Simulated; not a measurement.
# C3H3FZn: molecular dynamics (part 1 of 2)

- system: C3H3FZn
- method: UKS PBE/6-31G*

The geometry comes from this level: PBE0-D4/def2-TZVP.

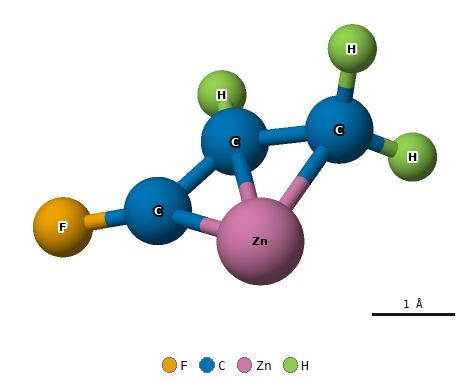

Fig. 1: The starting structure (ball-and-stick view, seen at an oblique angle). Sticks mark near contacts. Bond lengths as drawn: C–C 1.35 to 1.50 Å, C–F 1.33 Å, C–H 1.09 Å and C–Zn 1.98 to 2.31 Å.

Input
```yaml
crystal:
  periodic: [false, false, false]
  atoms:
    - {symbol: F, position_ang: [0.804532, 1.885892, 1.553744]}
    - {symbol: C, position_ang: [0.312601, 1.217227, 0.515485]}
    - {symbol: C, position_ang: [0.216505, -0.125344, 0.480261]}
    - {symbol: C, position_ang: [-0.357475, -0.775239, -0.748629]}
    - {symbol: Zn, position_ang: [-0.479092, 1.178044, -1.298347]}
    - {symbol: H, position_ang: [0.548722, -0.730291, 1.327418]}
    - {symbol: H, position_ang: [0.342195, -1.403063, -1.299325]}
    - {symbol: H, position_ang: [-1.295889, -1.304425, -0.586409]}
basis:
  gaussian: {orbitals: "6-31G*"}
magnetization: {spin_polarized: true, initial_magnetization: 0}
hamiltonian: {xc: {name: PBE}}
md: {timestep: 2 fs, n_steps: 20, ensemble: nvt_nose_hoover, temperature: 1000, initial_velocities: maxwell_boltzmann, seed: 236}
```

Run on 4 threads of Intel Xeon, 15 GiB of memory available, shared host.

Run as:
```bash
dft run in.yaml --threads 4 --pin off --events-out ev --progress --plain --max-ram 10444MiB
```

What the program printed
```
Functional definition: PBE
  name "PBE"
  cite "Perdew, Burke & Ernzerhof, Phys. Rev. Lett. 77, 3865 (1996) doi:10.1103/PhysRevLett.77.3865"
  parent pbe
  parameter kappa = 0.804
  parameter beta = 0.06672455060314922
  exchange = pbe_x(kappa = kappa, mu = beta*pi^2/3)
  correlation = pbe_c(beta = beta)
1131 factors; their error is unknown
mean field evaluation 1: about -54254.4842 eV, gradient 6.1e1 eV
mean field evaluation 2: about -54128.4684 eV, gradient 1.5e2 eV
mean field evaluation 4: about -54266.7144 eV, gradient 2.6e1 eV
mean field evaluation 8: about -54270.7749 eV, gradient 3.9e-1 eV
mean field evaluation 16: about -54270.7093 eV, gradient 1.8e-4 eV
mean field -54270.70934980 eV, -1994.4117825970 hartree, gradient 1.6e-5 eV, S^2 0.000000; 0 other end points of the search recorded, 0 dependent functions left out
the calculation of the forces begins
reference -54270.70938763 eV, -1994.4117839873 hartree; 30, 30 occupied and 72, 72 virtual orbitals, 1131 factors
md step     0: t =     0.00 fs  T =  1000.0 K  F+E_penalty+E_count = -54270.70934980 eV  E_kin = 0.775560 eV  conserved = -54269.93378980 eV  (34 SCF iters)
these checks for a lower state are left out or cut short: starts, cluster_reference, orbital_swaps, neighbouring_geometries, increment
1131 factors; their error is unknown
mean field -54270.46054519 eV, -1994.4026391962 hartree, gradient 1.1e-5 eV, S^2 0.000000; 0 other end points of the search recorded, 0 dependent functions left out
[... from here on the field's lines of each further geometry are left out, up to the last ...]
md step     1: t =     2.00 fs  T =   757.5 K  F+E_penalty+E_count = -54270.46054519 eV  E_kin = 0.587511 eV  conserved = -54269.87304867 eV  (35 SCF iters)
md step     2: t =     4.00 fs  T =   537.3 K  F+E_penalty+E_count = -54270.27439387 eV  E_kin = 0.416741 eV  conserved = -54269.85777002 eV  (35 SCF iters)
md step     3: t =     6.00 fs  T =   606.8 K  F+E_penalty+E_count = -54270.38609319 eV  E_kin = 0.470633 eV  conserved = -54269.91582693 eV  (36 SCF iters)
md step     4: t =     8.00 fs  T =   318.6 K  F+E_penalty+E_count = -54270.08922025 eV  E_kin = 0.247116 eV  conserved = -54269.84278435 eV  (36 SCF iters)
md step     5: t =    10.00 fs  T =   423.9 K  F+E_penalty+E_count = -54270.24604883 eV  E_kin = 0.328751 eV  conserved = -54269.91839130 eV  (37 SCF iters)
md step     6: t =    12.00 fs  T =   481.4 K  F+E_penalty+E_count = -54270.26828891 eV  E_kin = 0.373372 eV  conserved = -54269.89667503 eV  (36 SCF iters)
md step     7: t =    14.00 fs  T =   366.2 K  F+E_penalty+E_count = -54270.14437915 eV  E_kin = 0.284044 eV  conserved = -54269.86285072 eV  (37 SCF iters)
md step     8: t =    16.00 fs  T =   599.9 K  F+E_penalty+E_count = -54270.36669654 eV  E_kin = 0.465221 eV  conserved = -54269.90505008 eV  (36 SCF iters)
md step     9: t =    18.00 fs  T =   554.7 K  F+E_penalty+E_count = -54270.33211382 eV  E_kin = 0.430182 eV  conserved = -54269.90691971 eV  (35 SCF iters)
md step    10: t =    20.00 fs  T =   507.1 K  F+E_penalty+E_count = -54270.26180058 eV  E_kin = 0.393294 eV  conserved = -54269.87494488 eV  (34 SCF iters)
md step    11: t =    22.00 fs  T =   618.1 K  F+E_penalty+E_count = -54270.38372626 eV  E_kin = 0.479345 eV  conserved = -54269.91253360 eV  (36 SCF iters)
md step    12: t =    24.00 fs  T =   356.4 K  F+E_penalty+E_count = -54270.12284557 eV  E_kin = 0.276427 eV  conserved = -54269.85617810 eV  (34 SCF iters)
md step    13: t =    26.00 fs  T =   466.2 K  F+E_penalty+E_count = -54270.23190911 eV  E_kin = 0.361589 eV  conserved = -54269.88160891 eV  (37 SCF iters)
md step    14: t =    28.00 fs  T =   518.7 K  F+E_penalty+E_count = -54270.31872245 eV  E_kin = 0.402313 eV  conserved = -54269.92970038 eV  (35 SCF iters)
md step    15: t =    30.00 fs  T =   345.2 K  F+E_penalty+E_count = -54270.07121442 eV  E_kin = 0.267699 eV  conserved = -54269.81869815 eV  (35 SCF iters)
md step    16: t =    32.00 fs  T =   571.9 K  F+E_penalty+E_count = -54270.34375991 eV  E_kin = 0.443507 eV  conserved = -54269.91764580 eV  (35 SCF iters)
md step    17: t =    34.00 fs  T =   343.9 K  F+E_penalty+E_count = -54270.09604278 eV  E_kin = 0.266741 eV  conserved = -54269.84903354 eV  (35 SCF iters)
md step    18: t =    36.00 fs  T =   385.9 K  F+E_penalty+E_count = -54270.13276265 eV  E_kin = 0.299313 eV  conserved = -54269.85520687 eV  (37 SCF iters)
md step    19: t =    38.00 fs  T =   596.2 K  F+E_penalty+E_count = -54270.35932013 eV  E_kin = 0.462373 eV  conserved = -54269.92163403 eV  (35 SCF iters)
the calculation of the forces begins
reference -54270.09297881 eV, -1994.3891313809 hartree; 30, 30 occupied and 72, 72 virtual orbitals, 1131 factors
1131 factors; their error is unknown
mean field evaluation 192: about -54270.0927 eV, gradient 2.3e-1 eV
mean field -54270.09294063 eV, -1994.3891299778 hartree, gradient 2.3e-5 eV, S^2 0.000000; 1 other end points of the search recorded, 0 dependent functions left out
the calculation of the forces begins
reference -54270.09297881 eV, -1994.3891313809 hartree; 30, 30 occupied and 72, 72 virtual orbitals, 1131 factors
md step    20: t =    40.00 fs  T =   414.1 K  F+E_penalty+E_count = -54270.09294063 eV  E_kin = 0.321150 eV  conserved = -54269.79963778 eV  (35 SCF iters)
```

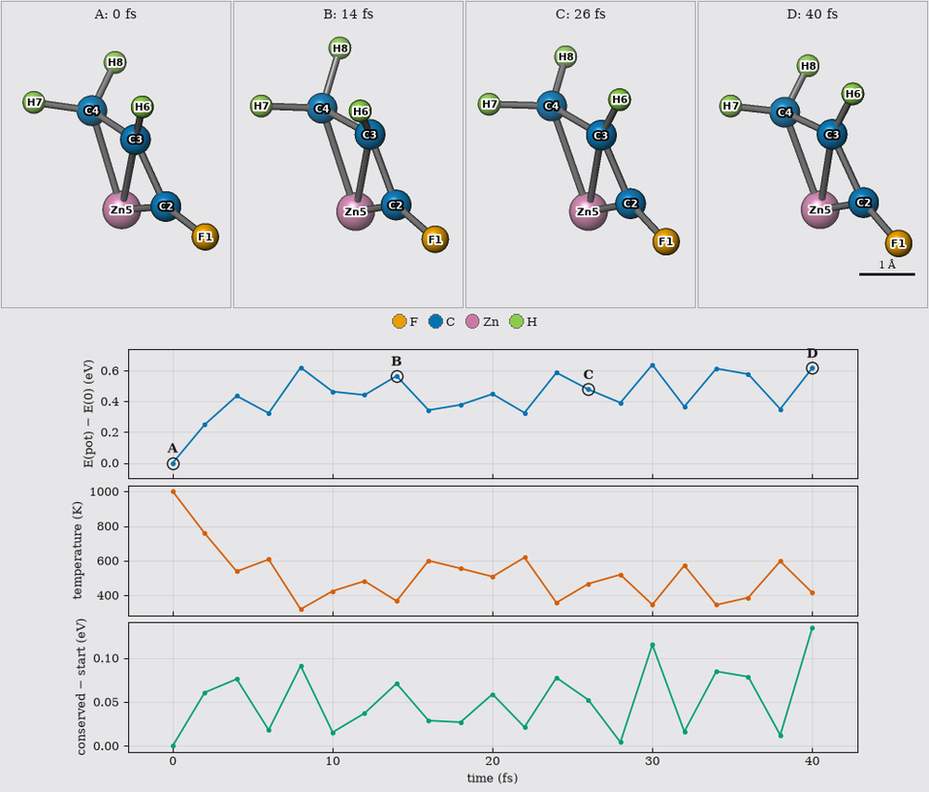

Fig. 2: Frames of the molecular dynamics (ball-and-stick, seen at a tilt) above the curves, on which the letters mark them. The trajectory kept here has 21 frames over 40 fs. The temperature starts at 1000 K, ranges from 319 to 1000 K and averages 466 K over the second half. The potential energy ends 0.616 eV above its first value. The conserved quantity stays within 0.13 eV. After an unweighted best fit of the last frame on the first, the root-mean-square displacement is 0.17 Å, and H6 has moved furthest (0.29 Å).

```
Total energy: -54270.09297881 eV, -1994.3891313809 hartree
Atom 0 at     0.809620     1.970626     1.417794 Å, force    -0.216499    -0.519478     0.704468 eV/Å
Atom 1 at     0.242548     1.160840     0.515213 Å, force     0.619130     0.630782    -0.430654 eV/Å
Atom 2 at     0.131946    -0.207680     0.444708 Å, force     0.503199     1.593941     1.005204 eV/Å
Atom 3 at    -0.317826    -0.780256    -0.832405 Å, force    -0.176764     3.095271     0.520111 eV/Å
Atom 4 at    -0.455428     1.180000    -1.236720 Å, force    -0.122678    -0.227427    -0.692379 eV/Å
Atom 5 at     0.111165    -0.805211     1.351065 Å, force     0.461902    -0.408092     0.483016 eV/Å
Atom 6 at     0.363827    -1.339491    -1.339724 Å, force     2.332528    -1.760612    -1.735819 eV/Å
Atom 7 at    -1.140886    -1.304201    -0.579359 Å, force    -3.400819    -2.404384     0.146054 eV/Å
Dipole moment:    -0.201170    -0.011752    -0.227982 e Å
```

Trajectory as extended XYZ (Å, eV, eV/Å), 21 frames, from step=0 to step=20
```
8
Properties=species:S:1:pos:R:3:forces:R:3 step=0 time_fs=0.0 energy=-54270.70935 temperature=1000.0
F     0.8045    1.8859    1.5537    0.2464   0.3816   0.5129
C     0.3126    1.2172    0.5155   -0.2203   0.8029  -0.6168
C     0.2165   -0.1253    0.4803   -0.1929  -0.6131  -0.3578
C    -0.3575   -0.7752   -0.7486   -0.0705   0.5116  -0.2338
Zn   -0.4791    1.1780   -1.2983    0.2202  -0.4608   0.5699
H     0.5487   -0.7303    1.3274    0.0948  -0.1845   0.2433
H     0.3422   -1.4031   -1.2993    0.2361  -0.2355  -0.1785
H    -1.2959   -1.3044   -0.5864   -0.3137  -0.2022   0.0608
8
Properties=species:S:1:pos:R:3:forces:R:3 step=1 time_fs=2.0 energy=-54270.46055 temperature=757.5
F     0.8001    1.8886    1.5378    0.3410   0.2701   0.5915
C     0.3159    1.1964    0.5160   -0.4200   1.6758  -0.7693
C     0.1870   -0.1302    0.4720    0.9757  -1.3310   1.0268
C    -0.3466   -0.7685   -0.7355   -1.1268  -2.6356  -1.4695
Zn   -0.4769    1.1834   -1.2950    0.0908  -0.4744   0.4952
H     0.6367   -0.7351    1.3018   -0.4087   0.1751  -0.3029
H     0.4091   -1.4587   -1.3107   -1.1608   1.0904   0.9403
H    -1.3246   -1.4142   -0.5285    1.7088   1.2297  -0.5121
8
Properties=species:S:1:pos:R:3:forces:R:3 step=2 time_fs=4.0 energy=-54270.27439 temperature=537.3
F     0.7963    1.8918    1.5231    0.4018   0.1723   0.6288
C     0.3178    1.1810    0.5140   -0.5832   2.0392  -0.8333
C     0.1607   -0.1394    0.4671    1.9256  -1.2631   1.8857
C    -0.3394   -0.7702   -0.7271   -1.4512  -3.4977  -1.9163
Zn   -0.4747    1.1884   -1.2914   -0.0122  -0.5157   0.4270
H     0.7091   -0.7333    1.2646   -0.7671   0.2670  -0.4177
H     0.4315   -1.4725   -1.2861   -1.2096   1.2477   0.9523
H    -1.2880   -1.4769   -0.4902    1.6959   1.5502  -0.7264
8
Properties=species:S:1:pos:R:3:forces:R:3 step=3 time_fs=6.0 energy=-54270.38609 temperature=606.8
F     0.7933    1.8954    1.5096    0.4473   0.1243   0.6463
C     0.3178    1.1721    0.5093   -0.7471   1.8064  -0.8253
C     0.1406   -0.1526    0.4682    2.2271  -0.3184   1.7892
C    -0.3368   -0.7831   -0.7249   -1.2956  -1.9037  -1.5315
Zn   -0.4725    1.1931   -1.2875   -0.0912  -0.6243   0.3813
H     0.7521   -0.7212    1.2114   -0.6503  -0.0595   0.0743
H     0.4076   -1.4386   -1.2250    0.0417   0.3036  -0.0030
H    -1.1863   -1.4803   -0.4797    0.0681   0.6715  -0.5313
8
Properties=species:S:1:pos:R:3:forces:R:3 step=4 time_fs=8.0 energy=-54270.08922 temperature=318.6
F     0.7912    1.8993    1.4975    0.4706   0.1101   0.6184
C     0.3154    1.1690    0.5020   -0.8647   1.2431  -0.6914
C     0.1276   -0.1668    0.4750    1.8636   0.8888   0.9647
C    -0.3384   -0.8022   -0.7275   -0.2506   2.2530  -0.8455
Zn   -0.4703    1.1975   -1.2835   -0.1594  -0.7790   0.3298
H     0.7703   -0.7114    1.1610   -0.1434  -0.5758   0.8340
H     0.3853   -1.3930   -1.1640    2.2130  -1.3548  -1.4620
H    -1.0821   -1.4579   -0.4895   -3.1290  -1.7854   0.2520
8
Properties=species:S:1:pos:R:3:forces:R:3 step=5 time_fs=10.0 energy=-54270.24605 temperature=423.9
F     0.7901    1.9033    1.4866    0.4489   0.1028   0.5304
C     0.3103    1.1699    0.4924   -0.8387   0.6735  -0.3756
C     0.1206   -0.1782    0.4850    1.6175   1.3919   0.4314
C    -0.3407   -0.8140   -0.7329    0.0268   0.7560  -0.8461
Zn   -0.4682    1.2014   -1.2792   -0.2283  -0.8864   0.2210
H     0.7829   -0.7237    1.1426   -0.0414  -0.6137   0.9970
H     0.4477   -1.3993   -1.1590    0.9034  -0.5202  -0.7961
H    -1.0976   -1.5039   -0.4897   -1.8882  -0.9040  -0.1621
```

Run time: the run behind this (8 atoms in its input) took 19 s of wall time on 4 threads of Intel Xeon 6975P-C. The machine was shared with other jobs. The program was a development build.
